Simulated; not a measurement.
# B2H (doublet): r2SCAN, PBE0 over a scan of the distance B1–H3, 6-31G

How well do these functionals follow the top wave-function level for B2H (doublet) over a scan of the distance B1–H3?

Method: 6-31G, all electrons in the functionals; program: unnamed code, Gaussian basis.

Plan: r2SCAN, PBE0, at 0.953 Å; 1.048 Å; 1.177 Å; 1.306 Å; 1.435 Å; 1.631 Å; 1.840 Å; 2.206 Å; 2.590 Å; 3.197 Å; 4.052 Å.

22 further runs of the same task are left out: 1 for a known fault of the program, 14 that didn't finish, 7 set aside as unsound or not needed.

## 1. The system

The geometry derives from a PBE0/def2-TZVP stationary point (not a proven minimum). One bond is set to the value named and the two fragments are kept rigid.

3 atoms, charge 0, spin multiplicity 2.

Atoms are counted from 1 here; the program's logs count them from 0.

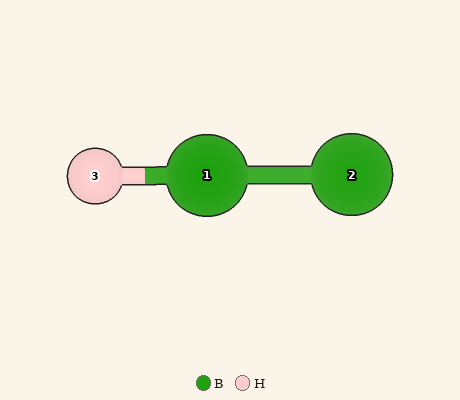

The geometry (boron green, hydrogen pink); atoms are numbered from 1 in the order of the file.

No dispersion term is added.

The geometry shown and the zero of energy belong to the point 1.177 Å. The yardstick, FCI, and other wave-function levels (R restricted, U unrestricted, valence and pair active spaces) come from earlier runs.

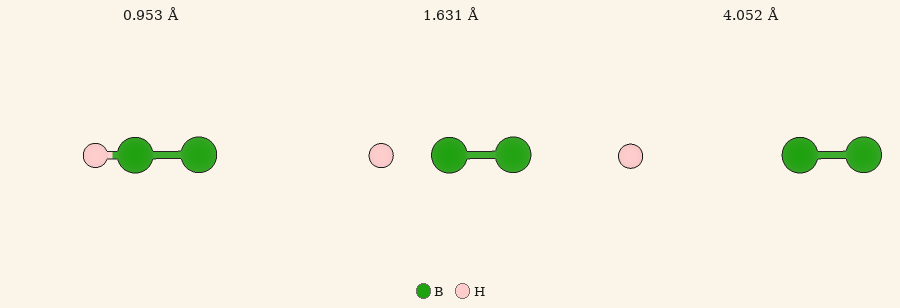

Three points of the scan; sticks are drawn by distance.

## 2. r2SCAN, 0.953 Å

Contents of in.yaml:

```yaml
crystal:
  periodic: [false, false, false]
  atoms:
    - {symbol: B, position_ang: [0.000000, 0.000000, 0.189904]}
    - {symbol: B, position_ang: [0.000000, 0.000000, -1.332808]}
    - {symbol: H, position_ang: [0.000000, 0.000000, 1.142904]}
basis:
  gaussian: {orbitals: 6-31G}
magnetization: {spin_polarized: true, initial_magnetization: 1}
hamiltonian: {xc: {name: r2SCAN}}
output: {forces: true}
```

The run is started by

```console
> dft run in.yaml --threads 1 --pin off --events-out ev --progress --plain --max-ram 2393MiB
```

What it wrote, shortened:

```text
Functional definition: r2SCAN
  name "r2SCAN"
  cite "Furness, Kaplan, Ning, Perdew & Sun, J. Phys. Chem. Lett. 11, 8208 (2020) doi:10.1021/acs.jpclett.0c02405"
  cite "Furness, Kaplan, Ning, Perdew & Sun, J. Phys. Chem. Lett. 11, 9248 (2020) doi:10.1021/acs.jpclett.0c03077"
  parent r2scan
[...]
284 factors; integrals over basis functions are off by at most 1.3e-4 eV
[...]
mean field -1360.35068569 eV, -49.9919656203 hartree, gradient 5.0e-7 eV, S^2 1.750745; 11 other end points of the search recorded, 0 dependent functions left out
[...]
reference -1360.35069243 eV, -49.9919658680 hartree; 6, 5 occupied and 14, 15 virtual orbitals, 284 factors
Total energy: -1360.35069243 eV, -49.9919658680 hartree
Atom 0 at     0.000000     0.000000     0.189904 Å, force     0.000000     0.000000   -10.573322 eV/Å
Atom 1 at     0.000000     0.000000    -1.332808 Å, force    -0.000000    -0.000000    -0.529990 eV/Å
Atom 2 at     0.000000     0.000000     1.142904 Å, force    -0.000000    -0.000000    11.103312 eV/Å
Dipole moment:     0.000000     0.000000     0.076748 e Å
```

Wall time 5.5 s (1 thread of Arm Neoverse V1, shared host).

From the report: ⟨S²⟩ of the determinant 1.751 (pure doublet: 0.75). The determinant is far from a pure spin state, so its energy mixes those of several spin states (harmless only where they are near-degenerate, as at dissociation).

## 3. r2SCAN, 1.048 Å

Contents of in.yaml:

```yaml
crystal:
  periodic: [false, false, false]
  atoms:
    - {symbol: B, position_ang: [0.000000, 0.000000, 0.158237]}
    - {symbol: B, position_ang: [0.000000, 0.000000, -1.364475]}
    - {symbol: H, position_ang: [0.000000, 0.000000, 1.206237]}
basis:
  gaussian: {orbitals: 6-31G}
magnetization: {spin_polarized: true, initial_magnetization: 1}
hamiltonian: {xc: {name: r2SCAN}}
```

Same command.

What it wrote, shortened:

```text
Functional definition: r2SCAN
  name "r2SCAN"
  cite "Furness, Kaplan, Ning, Perdew & Sun, J. Phys. Chem. Lett. 11, 8208 (2020) doi:10.1021/acs.jpclett.0c02405"
  cite "Furness, Kaplan, Ning, Perdew & Sun, J. Phys. Chem. Lett. 11, 9248 (2020) doi:10.1021/acs.jpclett.0c03077"
  parent r2scan
[...]
284 factors; integrals over basis functions are off by at most 1.8e-4 eV
[...]
mean field -1361.09128953 eV, -50.0191823093 hartree, gradient 4.0e-6 eV, S^2 1.750758; 11 other end points of the search recorded, 0 dependent functions left out
reference -1361.09129628 eV, -50.0191825574 hartree; 6, 5 occupied and 14, 15 virtual orbitals, 284 factors
Total energy: -1361.09129628 eV, -50.0191825574 hartree
```

Run time: 3.9 s. Hardware: 1 thread of Arm Neoverse V1, shared host.

From the report: ⟨S²⟩ of the determinant 1.751 (pure doublet: 0.75). The determinant is far from a pure spin state, so its energy mixes those of several spin states (harmless only where they are near-degenerate, as at dissociation).

## 4. r2SCAN, 1.177 Å

Contents of in.yaml:

```yaml
crystal:
  periodic: [false, false, false]
  atoms:
    - {symbol: B, position_ang: [0.000000, 0.000000, 0.115089]}
    - {symbol: B, position_ang: [0.000000, 0.000000, -1.407623]}
    - {symbol: H, position_ang: [0.000000, 0.000000, 1.292533]}
basis:
  gaussian: {orbitals: 6-31G}
magnetization: {spin_polarized: true, initial_magnetization: 1}
hamiltonian: {xc: {name: r2SCAN}}
output: {forces: true}
```

Same command.

What it wrote:

```text
Functional definition: r2SCAN
  name "r2SCAN"
  cite "Furness, Kaplan, Ning, Perdew & Sun, J. Phys. Chem. Lett. 11, 8208 (2020) doi:10.1021/acs.jpclett.0c02405"
  cite "Furness, Kaplan, Ning, Perdew & Sun, J. Phys. Chem. Lett. 11, 9248 (2020) doi:10.1021/acs.jpclett.0c03077"
  parent r2scan
  parameter k0 = 0.174
  parameter k1 = 0.065
  parameter a1 = 4.9479
  exchange = r2scan_x(k0 = k0, k1 = k1, a1 = a1)
  correlation = r2scan_c
284 factors; integrals over basis functions are off by at most 2.3e-4 eV
mean field evaluation 1: about -1355.9779 eV, gradient 1.9e1 eV
mean field evaluation 2: about -1351.6872 eV, gradient 2.8e1 eV
mean field evaluation 4: about -1361.3696 eV, gradient 9.0e-1 eV
mean field evaluation 8: about -1361.3824 eV, gradient 6.0e-2 eV
mean field evaluation 16: about -1361.3825 eV, gradient 8.1e-5 eV
mean field evaluation 32: about -1361.1998 eV, gradient 4.3e-5 eV
mean field evaluation 64: about -1361.1992 eV, gradient 1.5e-1 eV
mean field -1361.38247475 eV, -50.0298831688 hartree, gradient 2.8e-6 eV, S^2 1.750802; 11 other end points of the search recorded, 0 dependent functions left out
the calculation of the forces begins
reference -1361.38248147 eV, -50.0298834160 hartree; 6, 5 occupied and 14, 15 virtual orbitals, 284 factors
Total energy: -1361.38248147 eV, -50.0298834160 hartree
Atom 0 at     0.000000     0.000000     0.115089 Å, force     0.000000    -0.000000     0.589105 eV/Å
Atom 1 at     0.000000     0.000000    -1.407623 Å, force     0.000000     0.000000    -0.650871 eV/Å
Atom 2 at     0.000000     0.000000     1.292533 Å, force    -0.000000     0.000000     0.061766 eV/Å
Dipole moment:     0.000000     0.000000     0.057546 e Å
```

It took 4 s on 1 thread of Arm Neoverse V1, shared host.

From the report: ⟨S²⟩ of the determinant 1.751 (pure doublet: 0.75). The determinant is far from a pure spin state, so its energy mixes those of several spin states (harmless only where they are near-degenerate, as at dissociation).

## 5. r2SCAN, 1.306 Å

Contents of in.yaml:

```yaml
crystal:
  periodic: [false, false, false]
  atoms:
    - {symbol: B, position_ang: [0.000000, 0.000000, 0.072237]}
    - {symbol: B, position_ang: [0.000000, 0.000000, -1.450475]}
    - {symbol: H, position_ang: [0.000000, 0.000000, 1.378237]}
basis:
  gaussian: {orbitals: 6-31G}
magnetization: {spin_polarized: true, initial_magnetization: 1}
hamiltonian: {xc: {name: r2SCAN}}
output: {forces: true}
```

Launched as before.

What it wrote:

```text
Functional definition: r2SCAN
  name "r2SCAN"
  cite "Furness, Kaplan, Ning, Perdew & Sun, J. Phys. Chem. Lett. 11, 8208 (2020) doi:10.1021/acs.jpclett.0c02405"
  cite "Furness, Kaplan, Ning, Perdew & Sun, J. Phys. Chem. Lett. 11, 9248 (2020) doi:10.1021/acs.jpclett.0c03077"
  parent r2scan
  parameter k0 = 0.174
  parameter k1 = 0.065
  parameter a1 = 4.9479
  exchange = r2scan_x(k0 = k0, k1 = k1, a1 = a1)
  correlation = r2scan_c
284 factors; integrals over basis functions are off by at most 2.5e-4 eV
mean field evaluation 1: about -1356.3575 eV, gradient 1.7e1 eV
mean field evaluation 2: about -1352.2185 eV, gradient 2.6e1 eV
mean field evaluation 4: about -1361.1937 eV, gradient 9.6e-1 eV
mean field evaluation 8: about -1361.2099 eV, gradient 9.5e-2 eV
mean field evaluation 16: about -1361.2100 eV, gradient 1.2e-4 eV
mean field evaluation 32: about -1361.0317 eV, gradient 7.1e-5 eV
mean field evaluation 64: about -1361.2100 eV, gradient 3.7e-6 eV
mean field evaluation 96: about -1361.2100 eV, gradient 1.6e-5 eV
mean field -1361.21003979 eV, -50.0235463010 hartree, gradient 1.6e-5 eV, S^2 1.750911; 11 other end points of the search recorded, 0 dependent functions left out
the calculation of the forces begins
reference -1361.21004651 eV, -50.0235465480 hartree; 6, 5 occupied and 14, 15 virtual orbitals, 284 factors
Total energy: -1361.21004651 eV, -50.0235465480 hartree
Atom 0 at     0.000000     0.000000     0.072237 Å, force    -0.000000     0.000000     3.157381 eV/Å
Atom 1 at     0.000000     0.000000    -1.450475 Å, force     0.000000    -0.000000    -0.697253 eV/Å
Atom 2 at     0.000000     0.000000     1.378237 Å, force     0.000000    -0.000000    -2.460128 eV/Å
Dipole moment:     0.000000    -0.000000     0.040976 e Å
```

Wall time 4.2 s (1 thread of Arm Neoverse V1, shared host).

From the report: ⟨S²⟩ of the determinant 1.751 (pure doublet: 0.75). The determinant is far from a pure spin state, so its energy mixes those of several spin states (harmless only where they are near-degenerate, as at dissociation).

From 1.177 Å: +16.6 kJ/mol.

## 6. r2SCAN, 1.435 Å

Contents of in.yaml:

```yaml
crystal:
  periodic: [false, false, false]
  atoms:
    - {symbol: B, position_ang: [0.000000, 0.000000, 0.029237]}
    - {symbol: B, position_ang: [0.000000, 0.000000, -1.493475]}
    - {symbol: H, position_ang: [0.000000, 0.000000, 1.464237]}
basis:
  gaussian: {orbitals: 6-31G}
magnetization: {spin_polarized: true, initial_magnetization: 1}
hamiltonian: {xc: {name: r2SCAN}}
output: {forces: true}
```

Launched as before.

What it wrote:

```text
Functional definition: r2SCAN
  name "r2SCAN"
  cite "Furness, Kaplan, Ning, Perdew & Sun, J. Phys. Chem. Lett. 11, 8208 (2020) doi:10.1021/acs.jpclett.0c02405"
  cite "Furness, Kaplan, Ning, Perdew & Sun, J. Phys. Chem. Lett. 11, 9248 (2020) doi:10.1021/acs.jpclett.0c03077"
  parent r2scan
  parameter k0 = 0.174
  parameter k1 = 0.065
  parameter a1 = 4.9479
  exchange = r2scan_x(k0 = k0, k1 = k1, a1 = a1)
  correlation = r2scan_c
284 factors; integrals over basis functions are off by at most 2.5e-4 eV
mean field evaluation 1: about -1358.4543 eV, gradient 8.0e0 eV
mean field evaluation 2: about -1347.8544 eV, gradient 3.3e1 eV
mean field evaluation 4: about -1356.1737 eV, gradient 1.6e1 eV
mean field evaluation 8: about -1359.7381 eV, gradient 2.7e0 eV
mean field evaluation 16: about -1360.8025 eV, gradient 1.5e-1 eV
mean field evaluation 32: about -1360.6325 eV, gradient 1.8e-1 eV
mean field evaluation 64: about -1360.7079 eV, gradient 1.4e0 eV
mean field evaluation 96: about -1360.7717 eV, gradient 5.1e-1 eV
mean field -1360.80330613 eV, -50.0085991148 hartree, gradient 1.8e-6 eV, S^2 1.751181; 12 other end points of the search recorded, 0 dependent functions left out
the calculation of the forces begins
reference -1360.80331289 eV, -50.0085993631 hartree; 6, 5 occupied and 14, 15 virtual orbitals, 284 factors
Total energy: -1360.80331289 eV, -50.0085993631 hartree
Atom 0 at     0.000000     0.000000     0.029237 Å, force    -0.000000    -0.000000     4.428178 eV/Å
Atom 1 at     0.000000     0.000000    -1.493475 Å, force     0.000000     0.000000    -0.741620 eV/Å
Atom 2 at     0.000000     0.000000     1.464237 Å, force    -0.000000     0.000000    -3.686558 eV/Å
Dipole moment:    -0.000000    -0.000000     0.022434 e Å
```

Run time: 5.5 s. Hardware: 1 thread of Arm Neoverse V1, shared host.

From the report: ⟨S²⟩ of the determinant 1.751 (pure doublet: 0.75). The determinant is far from a pure spin state, so its energy mixes those of several spin states (harmless only where they are near-degenerate, as at dissociation).

From 1.177 Å: +55.9 kJ/mol.

## 7. r2SCAN, 1.631 Å

Contents of in.yaml:

```yaml
crystal:
  periodic: [false, false, false]
  atoms:
    - {symbol: B, position_ang: [0.000000, 0.000000, -0.036096]}
    - {symbol: B, position_ang: [0.000000, 0.000000, -1.558808]}
    - {symbol: H, position_ang: [0.000000, 0.000000, 1.594904]}
basis:
  gaussian: {orbitals: 6-31G}
magnetization: {spin_polarized: true, initial_magnetization: 1}
hamiltonian: {xc: {name: r2SCAN}}
```

Same command.

What it wrote, shortened:

```text
Functional definition: r2SCAN
  name "r2SCAN"
  cite "Furness, Kaplan, Ning, Perdew & Sun, J. Phys. Chem. Lett. 11, 8208 (2020) doi:10.1021/acs.jpclett.0c02405"
  cite "Furness, Kaplan, Ning, Perdew & Sun, J. Phys. Chem. Lett. 11, 9248 (2020) doi:10.1021/acs.jpclett.0c03077"
  parent r2scan
[...]
284 factors; integrals over basis functions are off by at most 2.6e-4 eV
[...]
mean field -1360.00604815 eV, -49.9793004244 hartree, gradient 1.4e-5 eV, S^2 1.752656; 12 other end points of the search recorded, 0 dependent functions left out
reference -1360.00605499 eV, -49.9793006758 hartree; 6, 5 occupied and 14, 15 virtual orbitals, 284 factors
Total energy: -1360.00605499 eV, -49.9793006758 hartree
```

It took 4.5 s on 1 thread of Arm Neoverse V1, shared host.

From the report: ⟨S²⟩ of the determinant 1.753 (pure doublet: 0.75). The determinant is far from a pure spin state, so its energy mixes those of several spin states (harmless only where they are near-degenerate, as at dissociation).

From 1.177 Å: +132.8 kJ/mol.

## 8. r2SCAN, 1.840 Å

Contents of in.yaml:

```yaml
crystal:
  periodic: [false, false, false]
  atoms:
    - {symbol: B, position_ang: [0.000000, 0.000000, -0.105763]}
    - {symbol: B, position_ang: [0.000000, 0.000000, -1.628475]}
    - {symbol: H, position_ang: [0.000000, 0.000000, 1.734237]}
basis:
  gaussian: {orbitals: 6-31G}
magnetization: {spin_polarized: true, initial_magnetization: 1}
hamiltonian: {xc: {name: r2SCAN}}
```

Same command.

What it wrote, shortened:

```text
Functional definition: r2SCAN
  name "r2SCAN"
  cite "Furness, Kaplan, Ning, Perdew & Sun, J. Phys. Chem. Lett. 11, 8208 (2020) doi:10.1021/acs.jpclett.0c02405"
  cite "Furness, Kaplan, Ning, Perdew & Sun, J. Phys. Chem. Lett. 11, 9248 (2020) doi:10.1021/acs.jpclett.0c03077"
  parent r2scan
[...]
284 factors; integrals over basis functions are off by at most 2.2e-4 eV
[...]
mean field -1359.12308697 eV, -49.9468521996 hartree, gradient 1.8e-5 eV, S^2 1.762791; 11 other end points of the search recorded, 0 dependent functions left out
reference -1359.12309384 eV, -49.9468524521 hartree; 6, 5 occupied and 14, 15 virtual orbitals, 284 factors
Total energy: -1359.12309384 eV, -49.9468524521 hartree
```

Run time: 4.6 s. Hardware: 1 thread of Arm Neoverse V1, shared host.

From the report: ⟨S²⟩ of the determinant 1.763 (pure doublet: 0.75). The determinant is far from a pure spin state, so its energy mixes those of several spin states (harmless only where they are near-degenerate, as at dissociation).

From 1.177 Å: +218.0 kJ/mol.

## 9. r2SCAN, 2.206 Å

Contents of in.yaml:

```yaml
crystal:
  periodic: [false, false, false]
  atoms:
    - {symbol: B, position_ang: [0.000000, 0.000000, -0.227763]}
    - {symbol: B, position_ang: [0.000000, 0.000000, -1.750475]}
    - {symbol: H, position_ang: [0.000000, 0.000000, 1.978237]}
basis:
  gaussian: {orbitals: 6-31G}
magnetization: {spin_polarized: true, initial_magnetization: 1}
hamiltonian: {xc: {name: r2SCAN}}
```

Same command.

What it wrote, shortened:

```text
Functional definition: r2SCAN
  name "r2SCAN"
  cite "Furness, Kaplan, Ning, Perdew & Sun, J. Phys. Chem. Lett. 11, 8208 (2020) doi:10.1021/acs.jpclett.0c02405"
  cite "Furness, Kaplan, Ning, Perdew & Sun, J. Phys. Chem. Lett. 11, 9248 (2020) doi:10.1021/acs.jpclett.0c03077"
  parent r2scan
[...]
284 factors; integrals over basis functions are off by at most 1.5e-4 eV
[...]
mean field -1358.05464957 eV, -49.9075878491 hartree, gradient 4.4e-6 eV, S^2 2.165941; 8 other end points of the search recorded, 0 dependent functions left out
reference -1358.05465721 eV, -49.9075881299 hartree; 6, 5 occupied and 14, 15 virtual orbitals, 284 factors
Total energy: -1358.05465721 eV, -49.9075881299 hartree
```

It took 4 s on 1 thread of Arm Neoverse V1, shared host.

From the report: ⟨S²⟩ of the determinant 2.166 (pure doublet: 0.75). The determinant is far from a pure spin state, so its energy mixes those of several spin states (harmless only where they are near-degenerate, as at dissociation).

From 1.177 Å: +321.1 kJ/mol.

[end of part 1 of 3]
